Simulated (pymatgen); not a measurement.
# Replacing Cr by Fe in SrCrO₃: what the powder lines tell

SrCrO₃ in the cubic space group Pm3̄m; a = 3.893 Å (computed by DFT). Kinematic patterns for neutrons of 1.225 Å, with 50 % of the Cr atoms replaced at random by Fe. Each pattern is scaled to its strongest line.

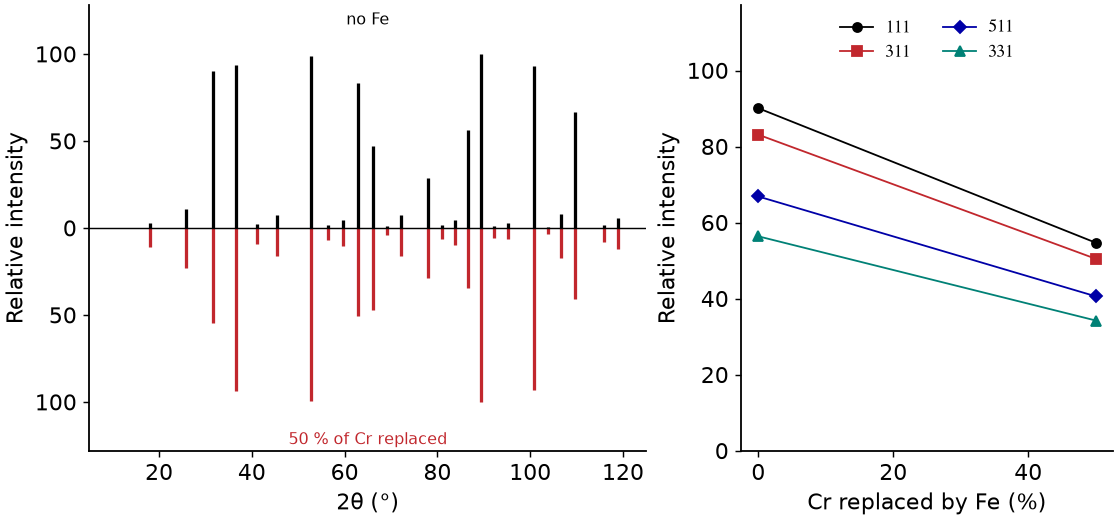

(111) at 31.63° changes most, from 90 % of the strongest line to 55 %. For neutrons Cr has a scattering length of 3.6 fm and Fe one of 9.4 fm, so the site's average goes to 6.5 fm. The cell was kept fixed, so the lines stay where they are; in a real solid solution the lattice constants would change too and shift them.

Run times and hardware (pymatgen, neutron powder pattern, SrCrO3): 2 runs, 1.3 to 1.4 s each, on 1 thread of Arm Neoverse V2, shared host.
